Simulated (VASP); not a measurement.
**AgI: band edges, masses and strain**

Aim: the gap of AgI, the masses at its band edges and their response to strain. The start is a computed cell from the Materials Project.

Calculated with VASP 6.6.1; LDA; plane waves and PAW (Ag, I), in the first sound run; inputs show where later runs differ.

### 1. Set-up

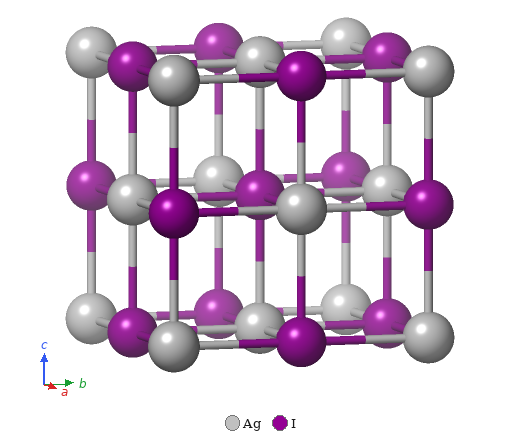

The cell as given, slightly off an axis (silver light grey, iodine purple). This picture shows the conventional cell, with its axes. Some periodic images of atoms are drawn too.

As a file:

```cif
data_structure
_symmetry_space_group_name_H-M 'P 1'
_symmetry_Int_Tables_number 1
_cell_length_a 4.3621
_cell_length_b 4.3621
_cell_length_c 4.3621
_cell_angle_alpha 60.000
_cell_angle_beta 60.000
_cell_angle_gamma 60.000
_cell_volume 58.69
loop_
_atom_site_label
_atom_site_type_symbol
_atom_site_fract_x
_atom_site_fract_y
_atom_site_fract_z
_atom_site_occupancy
Ag1 Ag 0.00000 0.00000 0.00000 1
I2 I 0.50000 0.50000 0.50000 1
```

### 2. Relaxation of the atoms

The cell is kept as given; the atoms are relaxed first, so that no residual force shifts the band edges.

INCAR reads:

```
SYSTEM = AgI
PREC = Accurate
ENCUT = 400
EDIFF = 1E-06
NELM = 100
ISMEAR = 0
SIGMA = 0.02
LREAL = .FALSE.
ALGO = Normal
GGA = CA
NBANDS = 15
LASPH = .TRUE.
LORBIT = 11
LWAVE = .FALSE.
LCHARG = .FALSE.
KPAR = 4
IBRION = 2
NSW = 40
ISIF = 2
EDIFFG = -0.005
```

POSCAR reads:

```
AgI
1.0
    0.0000000000      3.0845000000      3.0845000000
    3.0845000000      0.0000000000      3.0845000000
    3.0845000000      3.0845000000      0.0000000000
Ag I
1 1
Direct
    0.0000000000      0.0000000000      0.0000000000
    0.5000000000      0.5000000000      0.5000000000
```

KPOINTS reads:

```
Automatic mesh
0
Gamma
8 8 8
0 0 0
```

The projector-augmented-wave data sets are Ag and I (LDA family, release 64).

Started as:

```
> mpirun -np 4 vasp_std
```

The log of the run:

```text
[banner, memory and clock lines left out]
running    4 mpi-ranks, on    1 nodes
 distrk:  each k-point on    1 cores,    4 groups
 distr:  one band on    1 cores,    1 groups

 POSCAR found type information on POSCAR AgI
 POSCAR found :  2 types and       2 ions
 LDA part: xc-table for (Slater(with rela. corr.)+CA(PZ))
 , standard interpolation
 POSCAR, INCAR and KPOINTS ok, starting setup
 FFT: planning ... GRIDC
 FFT: planning ... GRID_SOFT
 FFT: planning ... GRID
 WAVECAR not read
 entering main loop
       N       E                     dE             d eps       ncg     rms          rms(c)
DAV:   1     0.727694762049E+02    0.72769E+02   -0.68228E+03   910   0.822E+02
DAV:   2    -0.359584951453E+01   -0.76365E+02   -0.71414E+02  1038   0.182E+02
DAV:   3    -0.597982820551E+01   -0.23840E+01   -0.23796E+01  1038   0.335E+01
DAV:   4    -0.601274859359E+01   -0.32920E-01   -0.32919E-01  1274   0.382E+00
DAV:   5    -0.601286972728E+01   -0.12113E-03   -0.12113E-03  1143   0.182E-01    0.501E+00
DAV:   6    -0.591758548508E+01    0.95284E-01   -0.26774E-01   954   0.730E+00    0.367E+00
DAV:   7    -0.591413042222E+01    0.34551E-02   -0.31035E-02   954   0.117E+00    0.154E+00
DAV:   8    -0.591269483885E+01    0.14356E-02   -0.19621E-03  1073   0.430E-01    0.273E-01
DAV:   9    -0.591260017639E+01    0.94662E-04   -0.21096E-04  1059   0.188E-01    0.408E-02
DAV:  10    -0.591260261599E+01   -0.24396E-05   -0.14844E-05  1031   0.402E-02    0.163E-02
DAV:  11    -0.591260391405E+01   -0.12981E-05   -0.32257E-06  1101   0.105E-02    0.654E-03
DAV:  12    -0.591260375398E+01    0.16008E-06   -0.35930E-07   575   0.446E-03
   1 F= -.59126038E+01 E0= -.59126038E+01  d E =-.591260E+01
 curvature:   0.00 expect dE= 0.000E+00 dE for cont linesearch  0.000E+00
 trial: gam= 0.00000 g(F)=  0.278E-60 g(S)=  0.000E+00 ort = 0.000E+00 (trialstep = 0.100E+01)
 search vector abs. value=  0.100E-09
 reached required accuracy - stopping structural energy minimisation
```

Run time: 2.6 s. Hardware: 4 MPI ranks of Intel Xeon 6975P-C (Granite Rapids), shared host; peak memory 0.55 GiB.

The logs omit lines about the potential files and the build; timing stands in the text.

From OUTCAR (step 2):

```text
ion  position               nearest neighbor table
   1  0.000  0.000  0.000-   2 3.08   2 3.08   2 3.08   2 3.08   2 3.08   2 3.08
   2  0.500  0.500  0.500-   1 3.08   1 3.08   1 3.08   1 3.08   1 3.08   1 3.08

  LATTYP: Found a face centered cubic cell.
 ALAT       =     6.1690000000

 Subroutine GETGRP returns: Found 48 space group operations
 (whereof 48 operations were pure point group operations)

The static configuration has the point symmetry O_h .

 Found     29 irreducible k-points:

   k-points           NKPTS =     29   k-points in BZ     NKDIM =     29   number of bands    NBANDS=     15

   dimension x,y,z NGX =    28 NGY =   28 NGZ =   28
   dimension x,y,z NGXF=    56 NGYF=   56 NGZF=   56

   ENCUT  =  400.0 eV  29.40 Ry    5.42 a.u.   7.11  7.11  7.11*2*pi/ulx,y,z

   NELECT =      18.0000    total number of electrons

 k-points in reciprocal lattice and weights: Automatic mesh
   0.00000000  0.00000000  0.00000000       0.002
   0.12500000  0.00000000  0.00000000       0.016
   0.25000000  0.00000000  0.00000000       0.016
   0.37500000  0.00000000  0.00000000       0.016
   0.50000000  0.00000000  0.00000000       0.008
   0.12500000  0.12500000  0.00000000       0.012
   0.25000000  0.12500000  0.00000000       0.047
   0.37500000  0.12500000  0.00000000       0.047
   0.50000000  0.12500000  0.00000000       0.047
[...]
-0.37500000  0.50000000  0.12500000       0.023
  -0.25000000  0.50000000  0.25000000       0.012

 average (electrostatic) potential at core
       1 -73.6254       2 -91.9215

 E-fermi :   4.4831

 k-point     1 :       0.0000    0.0000    0.0000
  band No.  band energies     occupation
    ...
      5       1.2004      2.00000
      6       1.2004      2.00000
      7       3.0456      2.00000
      8       3.0456      2.00000
      9       3.0456      2.00000
     10       5.0698      0.00000
     11      12.4442      0.00000
     12      12.4442      0.00000
     13      12.4442      0.00000
     14      13.4723      0.00000
    ...

 k-point     2 :       0.1250    0.0000    0.0000
  band No.  band energies     occupation
    ...
      5       1.2253      2.00000
      6       1.2253      2.00000
      7       2.3240      2.00000
      8       3.2724      2.00000
      9       3.2724      2.00000
     10       5.9631      0.00000
     11      11.3094      0.00000
     12      12.0257      0.00000
     13      12.0257      0.00000
     14      13.1108      0.00000
    ...

 k-point     3 :       0.2500    0.0000    0.0000
  band No.  band energies     occupation
    ...
      5       1.2961      2.00000
      6       1.2961      2.00000
      7       1.7720      2.00000
      8       3.7344      2.00000
      9       3.7344      2.00000
     10       7.1614      0.00000
     11      10.2431      0.00000
     12      10.8383      0.00000
     13      10.8383      0.00000
     14      13.1411      0.00000
    ...

  Total       -1.9518423     -1.9518423     -1.9518423      0.0000000      0.0000000     -0.0000000
  in kB      -53.2808311    -53.2808311    -53.2808311      0.0000000      0.0000000     -0.0000000
  external PRESSURE =     -53.2808311 kB  Pullay stress =       0.0000000 kB

  energy-cutoff  :      400.00
  volume of cell :       58.69
      direct lattice vectors                 reciprocal lattice vectors
     0.000000000  3.084500000  3.084500000    -0.162100827  0.162100827  0.162100827
     3.084500000  0.000000000  3.084500000     0.162100827 -0.162100827  0.162100827
     3.084500000  3.084500000  0.000000000     0.162100827  0.162100827 -0.162100827

 POSITION                                       TOTAL-FORCE (eV/Angst)
 -----------------------------------------------------------------------------------
      0.00000      0.00000      0.00000        -0.000000      0.000000     -0.000000
      3.08450      3.08450      3.08450         0.000000      0.000000      0.000000
 -----------------------------------------------------------------------------------
    total drift:                                0.000000      0.000000      0.000000

  FREE ENERGIE OF THE ION-ELECTRON SYSTEM (eV)
  ---------------------------------------------------
  free  energy   TOTEN  =        -5.9126037540 eV

  energy  without entropy=       -5.9126037540  energy(sigma->0) =       -5.91260375

 reached required accuracy - stopping structural energy minimisation

 total charge
# of ion       s       p       d       tot
------------------------------------------
    1        0.258   0.153   9.300   9.712
    2        1.517   2.711   0.024   4.253
--------------------------------------------------
tot          1.776   2.865   9.324  13.965

[... 3 further parts left out ...]
```

CONTCAR:

```
AgI
   1.00000000000000
     0.0000000000000000    3.0844999999999998    3.0844999999999998
     3.0844999999999998    0.0000000000000000    3.0844999999999998
     3.0844999999999998    3.0844999999999998    0.0000000000000000
  Ag              I
     1     1
Direct
     0.0000000000000000    0.0000000000000000    0.0000000000000000
     0.5000000000000000    0.5000000000000000    0.5000000000000000
```

The gap is read on the k-mesh alone, so it is an upper bound where the band edges lie off the mesh. The run keeps the 48 symmetry operations of its start, so it cannot find a distortion of lower symmetry.

The forces vanish from the start, and no atom moves.

Numbers from this step:

```yaml
scf_cycles: 12
electrons: 18
bands: 15
irreducible_k_points: 29
symmetry_operations: 48
free_energy_toten: -5.913 eV
fermi_energy: 4.483 eV
pressure: -5.328 GPa
metallic: no
valence_top_at_k: 0.5, 0, 0
conduction_bottom_at_k: 0.5, 0.5, 0
least_direct_gap_at_k: 0, 0, 0
gap_on_the_k_mesh: 0.5389 eV
least_direct_gap_on_the_k_mesh: 2.024 eV
```

### 3. Bands on a dense mesh

A dense even mesh and a path are solved together, since either alone can miss a band edge.

INCAR, as its differences from that of step 2:

```diff
@@ -10,3 +10,3 @@
 GGA = CA
-NBANDS = 15
+NBANDS = 21
 LASPH = .TRUE.
@@ -16,5 +16,2 @@
 KPAR = 4
-IBRION = 2
-NSW = 40
 ISIF = 2
-EDIFFG = -0.005
```

POSCAR is that of step 2.

KPOINTS reads:

```
Automatic mesh
0
Gamma
12 12 12
0 0 0
```

KPOINTS_OPT reads:

```
Line mode
24
Line-mode
Reciprocal
  0.00000000   0.00000000   0.00000000 GAMMA
  0.50000000   0.00000000   0.50000000 X

  0.50000000   0.00000000   0.50000000 X
  0.50000000   0.25000000   0.75000000 W

  0.50000000   0.25000000   0.75000000 W
  0.37500000   0.37500000   0.75000000 K

  0.37500000   0.37500000   0.75000000 K
  0.00000000   0.00000000   0.00000000 GAMMA

  0.00000000   0.00000000   0.00000000 GAMMA
  0.50000000   0.50000000   0.50000000 L

  0.50000000   0.50000000   0.50000000 L
  0.62500000   0.25000000   0.62500000 U

  0.62500000   0.25000000   0.62500000 U
  0.50000000   0.25000000   0.75000000 W

  0.50000000   0.25000000   0.75000000 W
  0.50000000   0.50000000   0.50000000 L

  0.50000000   0.50000000   0.50000000 L
  0.37500000   0.37500000   0.75000000 K

  0.62500000   0.25000000   0.62500000 U
  0.50000000   0.00000000   0.50000000 X
```

Started as:

```
> mpirun -np 4 vasp_std
```

The log of the run:

```text
[... set-up lines as in an earlier step ...]
 entering main loop
       N       E                     dE             d eps       ncg     rms          rms(c)
DAV:   1     0.807491517223E+02    0.80749E+02   -0.65086E+03  3144   0.590E+02
DAV:   2    -0.288383119470E+01   -0.83633E+02   -0.77073E+02  3493   0.152E+02
DAV:   3    -0.597365302120E+01   -0.30898E+01   -0.30732E+01  3647   0.291E+01
DAV:   4    -0.601240383665E+01   -0.38751E-01   -0.38746E-01  3697   0.333E+00
DAV:   5    -0.601308880194E+01   -0.68497E-03   -0.68496E-03  3779   0.383E-01    0.499E+00
DAV:   6    -0.591857444630E+01    0.94514E-01   -0.16087E-01  3399   0.524E+00    0.357E+00
DAV:   7    -0.591446590998E+01    0.41085E-02   -0.19859E-02  3624   0.695E-01    0.159E+00
DAV:   8    -0.591294223058E+01    0.15237E-02   -0.16707E-03  3464   0.283E-01    0.187E-01
DAV:   9    -0.591289292542E+01    0.49305E-04   -0.83258E-05  4204   0.103E-01    0.414E-02
DAV:  10    -0.591289434114E+01   -0.14157E-05   -0.11097E-05  3439   0.268E-02    0.105E-02
DAV:  11    -0.591289465224E+01   -0.31111E-06   -0.15063E-06  3411   0.699E-03
   1 F= -.59128947E+01 E0= -.59128947E+01  d E =-.360475E-19
 Start KPOINTS_OPT (optional k-point list driver)
k-point batch [1-72\240]
       N       E                     dE             ncg
DAV:   1     0.649848711132E+04   -0.25441E+05     3152
DAV:   2     0.718683565237E+03   -0.57798E+04     3445
DAV:   3     0.522248262054E+03   -0.19644E+03     3700
DAV:   4     0.519731110366E+03   -0.25172E+01     3721
DAV:   5     0.519688002181E+03   -0.43108E-01     4020
DAV:   6     0.519686723467E+03   -0.12787E-02     3573
DAV:   7     0.519686682305E+03   -0.41162E-04     3822
DAV:   8     0.519686681142E+03   -0.11630E-05     2434
DAV:   9     0.519686680971E+03   -0.17099E-06     2497
[...]
k-point batch [217-240\240]
       N       E                     dE             ncg
DAV:   1     0.253229265835E+05   -0.10643E+05     1064
DAV:   2     0.234950570647E+05   -0.18279E+04     1136
DAV:   3     0.234325379571E+05   -0.62519E+02     1260
DAV:   4     0.234317238583E+05   -0.81410E+00     1269
DAV:   5     0.234317125818E+05   -0.11277E-01     1331
DAV:   6     0.234317122551E+05   -0.32666E-03     1240
DAV:   7     0.234317122445E+05   -0.10639E-04     1223
DAV:   8     0.234317122441E+05   -0.32504E-06      862
```

Run time: 15 s. Hardware: 4 MPI ranks; peak memory 0.81 GiB; 59 s of CPU time.

OUTCAR, selected parts (step 3):

```text
The static configuration has the point symmetry O_h .

 Found     72 irreducible k-points:

   k-points           NKPTS =     72   k-points in BZ     NKDIM =     72   number of bands    NBANDS=     21

   NELECT =      18.0000    total number of electrons

 E-fermi :   4.4368

 k-point     1 :       0.0000    0.0000    0.0000
  band No.  band energies     occupation
    ...
      5       1.2006      2.00000
      6       1.2006      2.00000
      7       3.0449      2.00000
      8       3.0449      2.00000
      9       3.0449      2.00000
     10       5.0697      0.00000
     11      12.4440      0.00000
     12      12.4440      0.00000
     13      12.4440      0.00000
     14      13.4723      0.00000
    ...

 k-point     2 :       0.0833    0.0000    0.0000
  band No.  band energies     occupation
    ...
      5       1.2104      2.00000
      6       1.2104      2.00000
      7       2.6439      2.00000
      8       3.1528      2.00000
      9       3.1528      2.00000
     10       5.5417      0.00000
     11      11.7614      0.00000
     12      12.3108      0.00000
     13      12.3108      0.00000
     14      13.1550      0.00000
    ...

  Total       -1.9497106     -1.9497106     -1.9497106      0.0000000      0.0000000      0.0000000
  in kB      -53.2226394    -53.2226394    -53.2226394      0.0000000      0.0000000      0.0000000
  external PRESSURE =     -53.2226394 kB  Pullay stress =       0.0000000 kB

 POSITION                                       TOTAL-FORCE (eV/Angst)
 -----------------------------------------------------------------------------------
      0.00000      0.00000      0.00000        -0.000000      0.000000     -0.000000
      3.08450      3.08450      3.08450         0.000000     -0.000000      0.000000
 -----------------------------------------------------------------------------------
    total drift:                                0.000000      0.000000      0.000000

  FREE ENERGIE OF THE ION-ELECTRON SYSTEM (eV)
  ---------------------------------------------------
  free  energy   TOTEN  =        -5.9128946522 eV

  energy  without entropy=       -5.9128946522  energy(sigma->0) =       -5.91289465

 total charge
# of ion       s       p       d       tot
------------------------------------------
    1        0.258   0.153   9.300   9.712
    2        1.518   2.711   0.024   4.253
--------------------------------------------------
tot          1.776   2.865   9.324  13.965

[... 6 parts as in an earlier step ...]

[... 6 further parts left out ...]
```

This step gave:

```
SCF cycles                        : 11
bands                             : 21
irreducible k-points              : 72
Fermi energy                      : 4.437 eV
pressure                          : -5.322 GPa
least gap on mesh and path        : 0.5393 eV
least direct gap on mesh and path : 2.025 eV
valence top at k                  : 0.5, 0.5, 0.5
```

The electronic bands at the labelled points (eV, zero at the valence-band top; v1 is the highest filled band, c1 the lowest empty one):

```
    point     v4     v3     v2     v1    c1    c2    c3    c4
        Γ  -3.12  -1.27  -1.27  -1.27  0.75  8.13  8.13  8.13
        X  -2.84  -2.69  -2.33  -2.33  0.54  5.56  9.01  9.63
        W  -2.78  -2.51  -2.51  -1.93  2.94  5.80  6.89  6.89
        K  -2.87  -2.58  -2.38  -1.25  1.96  5.94  7.71  7.82
        Γ  -3.12  -1.27  -1.27  -1.27  0.75  8.13  8.13  8.13
        L  -2.92  -2.59   0.00   0.00  3.25  5.27  5.27  5.66
        U  -2.87  -2.58  -2.38  -1.25  1.96  5.94  7.71  7.82
        W  -2.78  -2.51  -2.51  -1.93  2.94  5.80  6.89  6.89
        L  -2.92  -2.59   0.00   0.00  3.25  5.27  5.27  5.66
        K  -2.87  -2.58  -2.38  -1.25  1.96  5.94  7.71  7.82
jump to U  -2.87  -2.58  -2.38  -1.25  1.96  5.94  7.71  7.82
        X  -2.84  -2.69  -2.33  -2.33  0.54  5.56  9.01  9.63
```

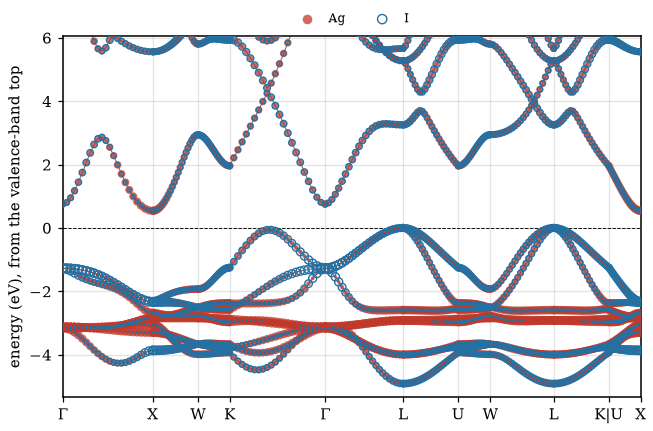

Electronic bands along the path; dots are coloured as in the legend, and their area grows with the weight.

On this path the gap is indirect, 0.54 eV, with the valence top at L and the conduction bottom at X. The least direct gap is 2.02 eV.

(Continued in part 2 of 7.)

[Lines on the potential files, build, host, timing and source positions are cut from VASP's logs without a mark.]

[Logs are printed without paths, hosts, clocks, repeated set-up lines and the standing remarks that a program may print on its own settings, such as how far it seeks lower states.]

[Hosts, paths, dates, database ids (printed as entryN), source tags and the programs' standing remarks are cut or masked in the printed files.]

[In band tables of VASP the shares of atoms and orbitals are scaled to a sum of 1 inside the atoms' spheres.]
